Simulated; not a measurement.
**Single-point calculation of W$_{3}$CS$_{6}$O**

- system: W$_{3}$CS$_{6}$O (slab, 11 atoms in the cell)
- method: DFT, PBEsol, plane waves, PAW, no spin polarisation

The structure derives from an entry of the Crystallography Open Database. Figures and captions count atoms from 1; the log counts them from 0 in places.

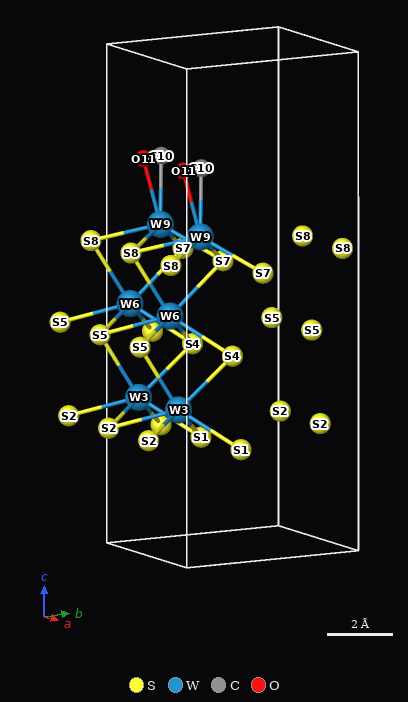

**Figure 1.** The structure as given in the input (ball-and-stick view of the 2 × 1 repeat of the cell, with the vacuum cut short, seen slightly off an axis; bonded neighbours outside the cell are drawn too; atoms are numbered from 1 in the order of the input).

Input:
```yaml
crystal:
  lattice:
    - [3.1476068056, 0.0, 0.0]
    - [-1.5738034028, 6.4349390149, 0.0]
    - [0.0, 0.0, 26.6679716457]
  atoms:
    - { symbol: S, position: [0.1414535898, 0.2829071797, 0.3187344022] }
    - { symbol: S, position: [0.9004252595, 0.800850519, 0.335325353] }
    - { symbol: W, position: [0.5308948236, 0.0617896472, 0.3607616212] }
    - { symbol: S, position: [0.6713612263, 0.3427224527, 0.4199267807] }
    - { symbol: S, position: [0.430332896, 0.860665792, 0.4365177314] }
    - { symbol: W, position: [0.0600090595, 0.1217560626, 0.4623239485] }
    - { symbol: S, position: [0.1775330158, 0.4024732763, 0.5231259924] }
    - { symbol: S, position: [0.9588033368, 0.9170848775, 0.5385696045] }
    - { symbol: W, position: [0.5805170553, 0.1769283493, 0.5613247137] }
    - { symbol: C, position: [0.358660927, 0.2336264709, 0.6370539367] }
    - { symbol: O, position: [0.5333157766, 0.0890822485, 0.6392038577] }
basis:
  ecutwfc: 420
kpoints:
  mp_grid: { grid: [6, 3, 1] }
hamiltonian:
  xc: pbesol
scf:
  occupations: { method: gaussian, width: 0.05 }
  algorithm: direct_min
output:
  forces: true
  eigenvalues: true
efield:
  axis: 3
  dipole_correction: true
  ramp_width: 0.04
```

Command:
```bash
dft run input.yaml --threads 2 --pin off --max-ram 5120MiB --backend cpu --events-out ev --progress --plain --runs-dir out
```

Log:
```
Engine: dft, aarch64-unknown-linux-gnu
Pseudopotentials: kind: paw
Pseudopotential: S, paw, valence charge 6, recommended cutoff 420 eV (normal), S.paw
Pseudopotential: W, paw, valence charge 14, recommended cutoff 420 eV (normal), W.paw
Pseudopotential: C, paw, valence charge 4, recommended cutoff 420 eV (normal), C.paw
Pseudopotential: O, paw, valence charge 6, recommended cutoff 420 eV (normal), O.paw
Functional definition: PBEsol
  exchange = pbesol_x
  correlation = pbesol_c
Crystal: 11 atoms, lattice volume = 540.151 Å³
Basis set: ecut = 420 eV, 10521 PW (Γ), exchange–correlation on 48×90×360 points (8 copies of the dense FFT grid, shifted against one another)
Bands: 55, of which v1, the nominal top of the filled ones, is band 44 counted from 1 (43 counted from 0)
Symmetry: 1 space group operations
Space group: P1 (ITA 1), of the structure as read, at distance tolerance 8.1e-5 Å
k-points: 10 of 18 (time reversal used)
Non-local potential: S, projectors of the file, l = 0: 2, l = 1: 2, l = 2: 2
Non-local potential: W, projectors of the file, l = 0: 3, l = 1: 2, l = 2: 2, l = 3: 1
Non-local potential: C, projectors of the file, l = 0: 2, l = 1: 2, l = 2: 1
Non-local potential: O, projectors of the file, l = 0: 2, l = 1: 2, l = 2: 1
PAW form: soft (Blöchl's): semilocal exchange-correlation on the pseudo side does not see the compensation charge
PAW frozen core: S, regenerated for the run's functional, and the local potential with it (the file was generated under x = pbe(κ = 0.804, μ = 0.2195149727645171), c = pbe(β = 0.06672455060314922))
PAW frozen core: W, regenerated for the run's functional, and the local potential with it (the file was generated under x = pbe(κ = 0.804, μ = 0.2195149727645171), c = pbe(β = 0.06672455060314922))
PAW frozen core: C, regenerated for the run's functional, and the local potential with it (the file was generated under x = pbe(κ = 0.804, μ = 0.2195149727645171), c = pbe(β = 0.06672455060314922))
PAW frozen core: O, regenerated for the run's functional, and the local potential with it (the file was generated under x = pbe(κ = 0.804, μ = 0.2195149727645171), c = pbe(β = 0.06672455060314922))
PAW one-centre angular grid: S, 110 points (default); XC on 64 Gauss nodes
PAW one-centre angular grid: W, 590 points (default); XC on 64 Gauss nodes
PAW one-centre angular grid: C, 110 points (default); XC on 64 Gauss nodes
PAW one-centre angular grid: O, 110 points (default); XC on 64 Gauss nodes
Initial density: superposition of atomic densities (neutral atoms: chi_scale 0, normalization atom), corrected by the library's trained network
Initial wavefunctions: pseudopotential atomic-orbital guess
Functional: x = pbesol(κ = 0.804, μ = 0.12345679012345678), c = pbesol(β = 0.046)
SCF iter   1: F=—  HF=-36888.471304 eV  |F-HF|=—  |Δ(HF+E_count)|=         —  Δρ=7.12e-3  dr2=6.66e-1  ethr=1.77e-3  p=0.026 e·Å  D=8.58e-3 V/Å  ΔV_dip=-0.23 eV  dr2_dipole=2.01e-1  V_vac-E_F(+/−)=5.71/5.94 eV  ⟨swp⟩=6.4  Hψ=2416  notcnv=0
efield: sawtooth ramp at fractional position 0.9590 (placed from the atoms, in the widest stretch of the axis that holds none; the zero of the levels goes with the place), width 0.0400; the density the first Hamiltonian is built on has a dipole p = 0.026 e·Å; the dipole correction subtracts the counter field D = 8.58e-3 V/Å, which shifts the + side's vacuum level by -0.23 eV against the − side's; the planar-averaged density in the ramp window peaks in size at 5.9e-6 e/Å³
preconditioner: auto → LDOS  [insulator: Δε(μ)=0.050 eV  Ē_g=8.045 eV  σ=0.050 eV  W_gap=0.52  n_scr=56 (ndim 8)  ℏωp=12.6 eV  f_vac=0.607  D(μ)=5.20/eV (n_scr^D=24)  ε∞_Penn≈3.4  β→1.0]
SCF iter   2: F=—  HF=-36888.454686 eV  |F-HF|=—  |Δ(HF+E_count)|=   1.66e-2  Δρ=4.48e-3  dr2=7.19e-1  ethr=7.56e-4  p=0.097 e·Å  D=3.25e-2 V/Å  ΔV_dip=-0.87 eV  dr2_dipole=1.82e-1  V_vac-E_F(+/−)=5.52/6.39 eV  ⟨swp⟩=4.9  Hψ=1422  notcnv=0  defer=5
iter 3 solved again at ethr=7.08e-5 eV; its pass at ethr=7.56e-4 eV (dr2=6.23e-2 eV) is discarded
SCF iter   3: F=—  HF=-36888.416990 eV  |F-HF|=—  |Δ(HF+E_count)|=   3.77e-2  Δρ=1.23e-3  dr2=6.40e-2  ethr=7.08e-5  p=0.099 e·Å  D=3.33e-2 V/Å  ΔV_dip=-0.89 eV  dr2_dipole=2.52e-2  V_vac-E_F(+/−)=5.39/6.28 eV  ⟨swp⟩=3.6  Hψ=2217  notcnv=0  defer=9
SCF iter   4: F=—  HF=-36888.414676 eV  |F-HF|=—  |Δ(HF+E_count)|=   2.31e-3  Δρ=3.61e-4  dr2=8.73e-3  ethr=7.08e-5  p=0.097 e·Å  D=3.24e-2 V/Å  ΔV_dip=-0.86 eV  dr2_dipole=3.86e-3  V_vac-E_F(+/−)=5.44/6.31 eV  ⟨swp⟩=2.6  Hψ=1031  notcnv=0  defer=1
SCF iter   5: F=—  HF=-36888.414440 eV  |F-HF|=—  |Δ(HF+E_count)|=   2.36e-4  Δρ=7.65e-5  dr2=9.22e-5  ethr=9.92e-6  p=0.094 e·Å  D=3.15e-2 V/Å  ΔV_dip=-0.84 eV  dr2_dipole=8.22e-9  V_vac-E_F(+/−)=5.46/6.30 eV  ⟨swp⟩=2.0  Hψ=998  notcnv=0
SCF iter   6: F=—  HF=-36888.414427 eV  |F-HF|=—  |Δ(HF+E_count)|=   1.32e-5  Δρ=4.89e-6  dr2=1.31e-7  ethr=1.05e-7  p=0.094 e·Å  D=3.14e-2 V/Å  ΔV_dip=-0.84 eV  dr2_dipole=3.90e-9  V_vac-E_F(+/−)=5.46/6.30 eV  ⟨swp⟩=3.0  Hψ=1008  notcnv=0
SCF iter   7: F=—  HF=-36888.414427 eV  |F-HF|=—  |Δ(HF+E_count)|=   4.45e-7  Δρ=2.25e-6  dr2=6.61e-8  ethr=1.49e-10  p=0.094 e·Å  D=3.14e-2 V/Å  ΔV_dip=-0.84 eV  dr2_dipole=1.76e-9  V_vac-E_F(+/−)=5.46/6.30 eV  ⟨swp⟩=6.2  Hψ=1741  notcnv=0
SCF iter   8: F=-36888.414427 eV  HF=-36888.414427 eV  |F-HF|=3.60e-9  |Δ(HF+E_count)|=   8.29e-9  Δρ=5.25e-7  dr2=3.90e-9  ethr=7.51e-11  p=0.094 e·Å  D=3.14e-2 V/Å  ΔV_dip=-0.84 eV  dr2_dipole=1.29e-10  V_vac-E_F(+/−)=5.46/6.30 eV  ⟨swp⟩=2.9  Hψ=1006  notcnv=0
SCF 1 converged in 8 iterations: F = -36888.414427 eV  dr2 = 3.90e-9
  Residual-converged pass: ⟨swp⟩=3.5  Hψ=1215  notcnv=0  max |occ|·‖R‖ = 6.6e-6 eV (tolerance 6.7e-6 eV)  dr2=4.54e-9  dr2_onsite=3.97e-11  max |Δocc| = 3.7e-9
  greatest PAW one-centre occupation: 1.000 electrons in one spin orbital (limit 2), on the W atom at site 2 (counted from 0), in its partial waves of l = 0
SCF converged after 8 iterations
Stability not checked: this state was not tested for a lower state beside it, because a direct minimisation reached the state, and no test of it is asked (direct_minimisation; see scf.lower_state_search)
Free energy (F): -36888.414427 eV
Harris-Foulkes:  -36888.414427 eV  (|F-HF|=3.60e-9)
Internal energy: -36888.404954 eV  (E = F + TS)
E sigma→0 (E₀):  -36888.409691 eV
Entropy (-TS):   -0.009474 eV (-0.861 meV/atom)
Fermi energy:    -0.409131 eV
Dipole field:    D = 0.031381 V/Å  (p = 0.093676 e·Å, saw-weighted, corrected)
Work function:   Φ+ = 5.4587 eV   Φ− = 6.2956 eV
Levels:          The Fermi level and band energies are counted from a zero that moves with the ramp; work functions are not
--- Per-component energies (eV) ---
  E_band       = -1565.462648
  E_kinetic    = 2247.435890
  E_local      = -71702.647366  (includes V_loc(G=0)·N_el)
  E_nonlocal   = 259.069165
  E_hartree    = 34734.308757
  E_xc         = -1487.544265
  E_vxc        = -1385.469450  (∫ρ·V_xc dr)
  E_paw        = -29060.077750  (= ΣΔE_a)
  E_vpaw       = -453.274227  (= ΣTr[D̂ρ^β])
  E_aug_tail   = 0.002215  (compensation charges beyond the density's cutoff)
  E_efield     = 0.001470  (sawtooth field / dipole correction)
  E_vefield    = 0.798732  (∫n·V_field dr)
  E_ewald      = 28119.953470
  E_core_change = 1.093461  (= ΣΔE_core)
  E_smearing   = -0.009474  (= −TS)
  E_closure    = -0.000000  (closes the sum)
  Σ components = -36888.414427   (vs F -36888.414427, Δ=0.00e0)
--- Forces (eV/Å), atoms counted from 1 ---
  atom   1  S     -0.03640826    -0.74666774     0.14544464
  atom   2  S      0.01886243     0.73333994    -0.10112573
  atom   3  W     -0.02190069    -0.00919062    -0.09522056
  atom   4  S     -0.01511066    -0.08806935     0.01089141
  atom   5  S      0.05855799     0.09000929     0.02712350
  atom   6  W     -0.00867484     0.01702600    -0.00128989
  atom   7  S     -0.00961717     0.00216304    -0.01182032
  atom   8  S      0.00399403    -0.00260048    -0.00391205
  atom   9  W      0.00806106     0.01965973     0.02391926
  atom  10  C      0.00891286     0.00390680    -0.01877084
  atom  11  O     -0.00666981    -0.01959115     0.02474654
  max |Σ_I F_I| component: 1.45e-5 eV/Å
--- Band table (eV; the first three rows and the last of 10) ---
  k-point 0: bands = ["-74.8326", "-74.5193", "-74.4778", "-39.2766", "-39.1809", "-38.9260", "-38.9077", "-38.8138", "-38.7385", "-38.7258", "-38.6797", "-38.4885", "-24.2220", "-15.3178", "-14.3457", "-13.7207", "-13.2862", "-13.0113", "-12.0054", "-9.9352", "-8.2705", "-7.1899", "-6.8557", "-6.7198", "-5.9611", "-5.6245", "-5.2749", "-5.0701", "-4.2305", "-4.0170", "-3.8788", "-3.3355", "-3.2469", "-3.2169", "-2.4409", "-2.3566", "-2.3387", "-2.2697", "-1.7579", "-1.3953", "-1.3550", "-1.1235", "-1.1065", "-0.7197", "-0.2597", "1.1759", "1.3762", "1.5367", "1.9081", "2.1068", "2.2497", "2.6837", "2.7308", "2.8341", "3.3311"]
  k-point 1: bands = ["-74.8326", "-74.5193", "-74.4778", "-39.2766", "-39.1809", "-38.9260", "-38.9077", "-38.8138", "-38.7385", "-38.7258", "-38.6797", "-38.4885", "-24.2220", "-15.2173", "-14.2638", "-13.8931", "-13.4034", "-12.9345", "-12.1463", "-9.9378", "-8.2308", "-6.8967", "-6.8041", "-6.5110", "-5.6484", "-5.4945", "-5.4032", "-4.9078", "-4.2816", "-4.1453", "-3.9733", "-3.3265", "-3.2677", "-3.2169", "-3.1912", "-2.7756", "-2.4233", "-2.2511", "-2.1082", "-1.6286", "-1.1653", "-1.0657", "-0.8479", "-0.5892", "-0.3624", "1.1113", "1.4186", "1.8030", "2.0678", "2.1151", "2.3397", "2.6171", "2.6425", "2.9021", "3.1370"]
  k-point 2: bands = ["-74.8301", "-74.5167", "-74.4756", "-39.2662", "-39.2008", "-38.9590", "-38.9063", "-38.8054", "-38.7573", "-38.7259", "-38.7180", "-38.5499", "-24.1810", "-14.9819", "-14.0692", "-13.6492", "-13.2072", "-12.7499", "-11.9450", "-10.0349", "-8.1896", "-7.3197", "-6.8406", "-6.2993", "-5.9200", "-5.6531", "-5.2348", "-4.9021", "-4.3429", "-4.2421", "-4.1458", "-4.0417", "-3.7220", "-3.2981", "-3.1813", "-2.7828", "-2.5344", "-2.2185", "-2.0288", "-1.5017", "-1.4142", "-1.3315", "-1.0134", "-0.4935", "-0.2610", "0.9249", "1.3953", "1.8151", "1.8958", "1.9957", "2.1204", "2.5904", "2.8028", "2.8583", "3.2253"]
  k-point 9: bands = ["-74.8225", "-74.5089", "-74.4688", "-39.3303", "-39.2346", "-39.0057", "-38.9587", "-38.8232", "-38.7973", "-38.7751", "-38.7088", "-38.6957", "-24.0543", "-13.5502", "-13.4138", "-13.2495", "-12.9889", "-11.8657", "-11.8050", "-10.5408", "-8.1489", "-7.8608", "-6.8602", "-6.7542", "-6.0788", "-5.6697", "-5.6097", "-5.4102", "-5.0789", "-4.8690", "-4.5943", "-4.3094", "-4.1056", "-3.7480", "-3.3313", "-3.0103", "-2.9448", "-2.7741", "-2.6164", "-1.8362", "-1.6391", "-0.7219", "-0.6697", "-0.4203", "0.0693", "0.2465", "1.9207", "2.2429", "2.4577", "2.6060", "2.8332", "2.9525", "3.1773", "3.5143", "3.8207"]
```

Key numbers:

| quantity | value |
| --- | --- |
| outcome | converged |
| electrons treated | 88 |
| free energy | −36888.4144 eV |
| Fermi energy | −0.409 eV |
| gap on the k-point mesh | 0.02 eV |
| largest force (length of the vector) | 0.762 eV/Å |
| hardware | 2 threads of Arm Neoverse V2, 128 GiB of memory available, shared host |
| wall time | 84 s (CPU time 2.8 min) |
| peak memory | 1 GiB |

Remarks:

Settings chosen away from the usual ones: scf.algorithm set to direct_min; kpoints.mp_grid.grid set to [6, 3, 1] (from [9, 4, 1]). These settings are looser than, or depart from, a standard set-up, so the numbers are not reference values for this system. Spin–orbit coupling is left out, which matters for W.
